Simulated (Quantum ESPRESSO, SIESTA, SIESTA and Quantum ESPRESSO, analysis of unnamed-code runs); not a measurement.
# Levels of V_Li in LiCl (Fm-3m), rung by rung (SIESTA and Quantum ESPRESSO)

Question: at which Fermi levels does V_Li in LiCl (Fm-3m) change its charge, and how much of the answer depends on the basis, the mesh and the program? The model is a cell of 72 host atoms with 1 Li taken out.

Calculated with SIESTA and Quantum ESPRESSO; SIESTA numerical-orbital DFT, PBEsol, DZP basis, PseudoDojo 0.4.1 potentials converted to PSML; charged supercells in a uniform background, point-charge correction with alignment at far sites.

**1. Set-up**

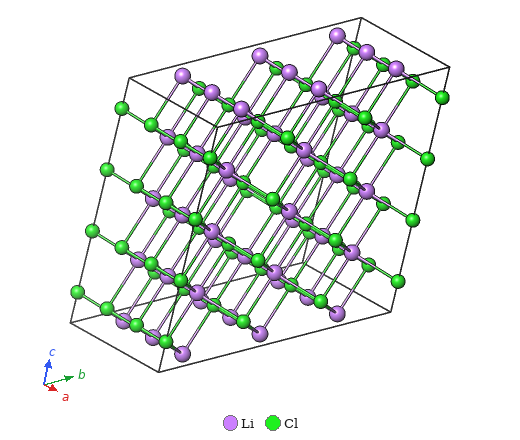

The cell as given, slightly off an axis (lithium purple, chlorine green). Some periodic images of atoms are drawn too.

The cell holds 71 atoms: 35 Li and 36 Cl. Cell: a = 10.735 Å, b = 10.735 Å, c = 14.313 Å, α = 60.0°, β = 60.0°, γ = 60.0°. It derives from LiCl (space group Fm-3m). Nearest the centre at fractional (0.667, 0.333, 0.500): Cl36 at 2.53 Å, Cl60 at 2.53 Å, Cl30 at 2.53 Å, Cl54 at 2.53 Å, Cl38 at 2.53 Å, Cl52 at 2.53 Å, Li39 at 3.58 Å, Li45 at 3.58 Å.

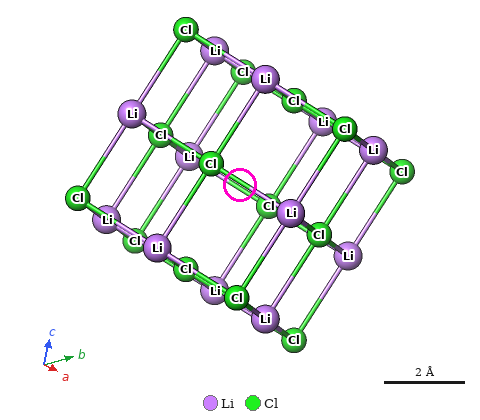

The atoms within 5 Å of the centre. A ring marks the centre wherever it is empty.

Coordinates:

```xyz
71
Lattice="0.0039 7.5905 7.5905 7.5905 0.0039 7.5905 10.1207 10.1207 0.0053" Properties=species:S:1:pos:R:3 pbc="T T T"
Li    0.0000    0.0000    0.0000
Cl    2.5308    2.5308    2.5308
Li    2.5302    2.5302    0.0013
Cl    5.0610    5.0610    2.5321
Li    5.0603    5.0603    0.0026
Cl    7.5912    7.5912    2.5335
Li    7.5905    7.5905    0.0039
Cl   10.1214   10.1214    2.5348
Li    2.5302    0.0013    2.5302
Cl    5.0610    2.5321    5.0610
Li    5.0603    2.5315    2.5315
Cl    7.5912    5.0623    5.0623
Li    7.5905    5.0617    2.5328
Cl   10.1214    7.5925    5.0636
Li   10.1207    7.5918    2.5341
Cl   12.6515   10.1227    5.0650
Li    5.0603    0.0026    5.0603
Cl    7.5912    2.5335    7.5912
Li    7.5905    2.5328    5.0617
Cl   10.1214    5.0636    7.5925
Li   10.1207    5.0630    5.0630
Cl   12.6515    7.5938    7.5938
Li   12.6509    7.5932    5.0643
Cl   15.1817   10.1240    7.5951
Li    0.0013    2.5302    2.5302
Cl    2.5321    5.0610    5.0610
Li    2.5315    5.0603    2.5315
Cl    5.0623    7.5912    5.0623
Li    5.0617    7.5905    2.5328
Cl    7.5925   10.1214    5.0636
Li    7.5918   10.1207    2.5341
Cl   10.1227   12.6515    5.0650
Li    2.5315    2.5315    5.0603
Cl    5.0623    5.0623    7.5912
Li    5.0617    5.0617    5.0617
Cl    7.5925    7.5925    7.5925
Li    7.5918    7.5918    5.0630
Cl   10.1227   10.1227    7.5938
Li   10.1220   10.1220    5.0643
Cl   12.6528   12.6528    7.5951
Li    5.0617    2.5328    7.5905
Cl    7.5925    5.0636   10.1214
Li    7.5918    5.0630    7.5918
Cl   10.1227    7.5938   10.1227
Li   10.1220    7.5932    7.5932
Cl   12.6528   10.1240   10.1240
Li   12.6522   10.1233    7.5945
Cl   15.1830   12.6542   10.1253
Li    0.0026    5.0603    5.0603
Cl    2.5335    7.5912    7.5912
Li    2.5328    7.5905    5.0617
Cl    5.0636   10.1214    7.5925
Li    5.0630   10.1207    5.0630
Cl    7.5938   12.6515    7.5938
Li    7.5932   12.6509    5.0643
Cl   10.1240   15.1817    7.5951
Li    2.5328    5.0617    7.5905
Cl    5.0636    7.5925   10.1214
Li    5.0630    7.5918    7.5918
Cl    7.5938   10.1227   10.1227
Cl   10.1240   12.6528   10.1240
Li   10.1233   12.6522    7.5945
Cl   12.6542   15.1830   10.1253
Li    5.0630    5.0630   10.1207
Cl    7.5938    7.5938   12.6515
Li    7.5932    7.5932   10.1220
Cl   10.1240   10.1240   12.6528
Li   10.1233   10.1233   10.1233
Cl   12.6542   12.6542   12.6542
Li   12.6535   12.6535   10.1246
Cl   15.1843   15.1843   12.6555
```

Screening for the image-charge correction: ε∞ = 3.07, ε0 = 11.73, from a response run on this crystal (DFPT, PBEsol, Quantum ESPRESSO) at that run's own cell.

The cell's shortest repeat is 10.7 Å.

The primitive cell was relaxed at this level beforehand, to 32.37 Å³.

The defect-free supercell was relaxed beforehand, from displaced atoms: they ended at most 0.02 Å from the sites they started about, so the symmetric structure holds.

**2. Band edges**

Levels are counted from the valence top, which comes from the unit cell, dense mesh; the energy of the host comes from the defect-free supercell at the defects' own k-points, so that the host's part of the sampling error cancels.

host.fdf

```
SystemName                      LiCl
SystemLabel                     host
NumberOfSpecies                 2
NumberOfAtoms                   2
%block ChemicalSpeciesLabel
  1    3 Li
  2   17 Cl
%endblock ChemicalSpeciesLabel
LatticeConstant                 1.0 Ang
%block LatticeVectors
     0.001316000     2.530175000     2.530175000
     2.530175000     0.001316000     2.530175000
     2.530175000     2.530175000     0.001316000
%endblock LatticeVectors
AtomicCoordinatesFormat         Fractional
%block AtomicCoordinatesAndAtomicSpecies
     0.000000000     0.000000000     0.000000000  1
     0.500000000     0.500000000     0.500000000  2
%endblock AtomicCoordinatesAndAtomicSpecies
%block kgrid.MonkhorstPack
   12   0   0  0.00
    0  12   0  0.00
    0   0  12  0.00
%endblock kgrid.MonkhorstPack
XC.Functional                   GGA
XC.Authors                      PBEsol
PAO.BasisSize                   DZP
PAO.EnergyShift                 0.005 Ry
Mesh.Cutoff                     300 Ry
%block PAO.PolarizationScheme
  Li non-perturbative
%endblock PAO.PolarizationScheme
OccupationFunction              FD
ElectronicTemperature           0.01 eV
MaxSCFIterations                150
SCF.MustConverge                true
SCF.Mixer.Method                Pulay
SCF.Mixer.Weight                0.2
SCF.Mixer.History               10
SCF.DM.Tolerance                1.0e-4
SCF.H.Tolerance                 1.0e-3 eV
WriteForces                     true
Charge.Mulliken                 end
```

Started as:

```sh
OMP_NUM_THREADS=1 siesta host.fdf > host.out
```

Log:

```text
Version         : 5.4.2

                           ***********************
                           *  WELCOME TO SIESTA  *
                           ***********************

[...]
reinit: Reading from file host.fdf

reinit: -----------------------------------------------------------------------
reinit: System Name: LiCl
reinit: -----------------------------------------------------------------------
reinit: System Label: host
reinit: -----------------------------------------------------------------------

initatom: Reading input for the pseudopotentials and atomic orbitals ----------
Species number:   1 Atomic number:    3 Label: Li
Species number:   2 Atomic number:   17 Label: Cl

[... pseudopotential checks and orbital generation ...]

prinput: Basis input

PAO.BasisType split

%block ChemicalSpeciesLabel
    1    3 Li                      # Species index, atomic number, species label
    2   17 Cl                      # Species index, atomic number, species label
%endblock ChemicalSpeciesLabel

%block PAO.Basis                 # Define Basis set
# WARNING: This information might be incomplete!
[...]
(Free)E + p*V (eV/cell)     -643.2349
Target enthalpy (eV/cell)     -643.2341
[...]
siesta: Final energy (eV):
siesta:  Band Struct. =    -211.433283
siesta:       Kinetic =     293.312012
siesta:       Hartree =      99.602622
siesta:         Exch. =    -153.375876
siesta:         Corr. =     -13.200421
siesta:   Exch.-corr. =    -166.576297
siesta:  Ion-electron =    -537.796241
siesta:       Ion-ion =    -331.776184
siesta:         Total =    -643.234087
siesta:         Fermi =      -5.831111
[...]
siesta: Stress tensor (static) (eV/Ang**3):
siesta:     0.000026   -0.000075   -0.000075
siesta:    -0.000075    0.000026   -0.000075
siesta:    -0.000075   -0.000075    0.000026
[...]
siesta: Cell volume =         32.370001 Ang**3
[...]
siesta: Pressure (static):
siesta:                Solid            Molecule  Units
siesta:          -0.00000028         -0.00000028  Ry/Bohr**3
siesta:          -0.00002615         -0.00002615  eV/Ang**3
siesta:          -0.04189071         -0.04189071  kBar
[...]
mulliken: Qtot =       10.000

Mulliken Atomic Populations:
Atom #   charge [q] valence [e]  Species
     1     0.162523    2.837477  Li
     2    -0.162523    7.162523  Cl
 Total    -0.000000

Job completed
```

The job ended after 11 s (1 MPI rank of Arm Neoverse V2, shared host; peak memory 0.19 GiB).

The gap at this level is 6.65 eV.

Test of the sampling: at one point at (¼, ¼, ¼) the host's energy lies 6 meV an atom above its value on the primitive cell's dense mesh, close enough for the relaxations.

[end of part 1 of 6]

[Logs are printed without paths, hosts, clocks, repeated set-up lines and the standing remarks that a program may print on its own settings, such as how far it seeks lower states.]

[Hosts, paths, dates, database ids (printed as entryN), source tags and the programs' standing remarks are cut or masked in the printed files.]

[For some hosts the program warned that the k-mesh of the response run may be too coarse for force constants and the static dielectric constant; such warnings are not shown here.]

[Charge tables in the logs are Mulliken or Hirshfeld populations, whose sizes and signs can differ; where basis functions stand at a vacancy, SIESTA counts their charge against the missing atom's valence.]

[In relaxation paths of CP2K, step 0 can be the structure after the first move, since the trajectory file begins there, and the last row can be the final structure solved once more.]

[This study's Quantum ESPRESSO runs used version 7.5.]
